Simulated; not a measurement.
# AgI: crystal structure

AgI, tetragonal, space group I4/mmm (No. 139), a = 4.174 Å and c = 5.895 Å. This is the relaxed structure, by LDA.

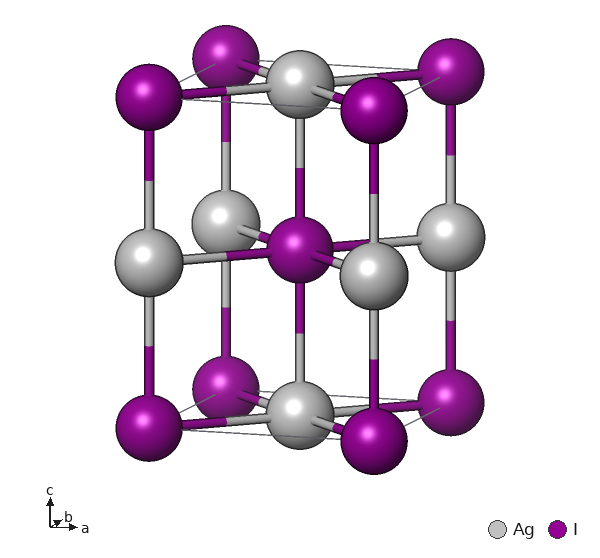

An atom on a face belongs half to this cell, one on an edge a quarter and one at a corner an eighth, since the neighbouring cells share it. That gives:

| element | place | drawn | share of each | atoms |
| --- | --- | --- | --- | --- |
| Ag | on an edge | 4 | 1/4 | 1 |
| Ag | on a face | 2 | 1/2 | 1 |
| I | at a corner | 8 | 1/8 | 1 |
| I | inside | 1 | 1 | 1 |

So the cell holds 2 Ag and 2 I, which is two formula units of AgI.

Its volume is 102.71 Å³ and the atoms in it weigh 469.55 u, so the density is 469.55 × 1.6605 / 102.71 = 7.59 g/cm³.

The structure is taken as given: this run doesn't tell whether it is the form that the compound takes at room conditions.

Run time: 50 s on 4 threads of Arm Neoverse V1, shared host (cell relaxation, LDA, AgI, 4 atoms, k-mesh 6×6×6, cutoff 420 eV).
